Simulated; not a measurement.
# Structure of LiV₂O₄

LiV₂O₄, cubic, space group Fd3̄m (No. 227), with a = 8.141 Å. Cell and atoms were relaxed with PBEsol.

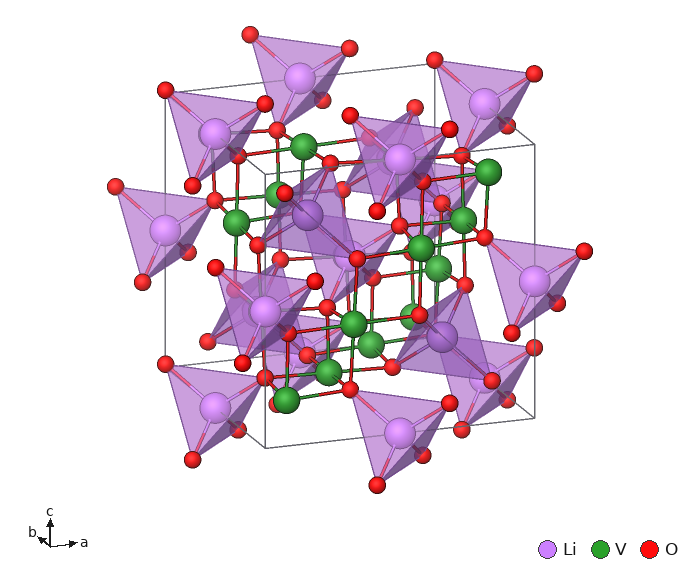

The Li atoms sit inside the shaded polyhedra. The frame is the conventional cell. Atoms beyond the cell are drawn where they complete the neighbours of those inside.

Around each Li lie four O, at the corners of a regular tetrahedron, 1.90 Å away. Each V has six O neighbours, 1.96 Å away, at the corners of an octahedron. No two LiO₄ tetrahedra have an atom in common. The VO₆ octahedra share edges with one another. Each O is bound to one Li and three V. The bonds link all atoms into one three-dimensional net.

With 8 formula units in a cell of 539.5 Å³ the density is 4.26 g/cm³.

Cost of the run (cell relaxation, PBEsol, spin-polarised, LiV2O4, 14 atoms, k-mesh 6×6×6, cutoff 420 eV): 2.5 min of wall time on 4 threads of AMD EPYC 9R45 (Zen 5), shared host.
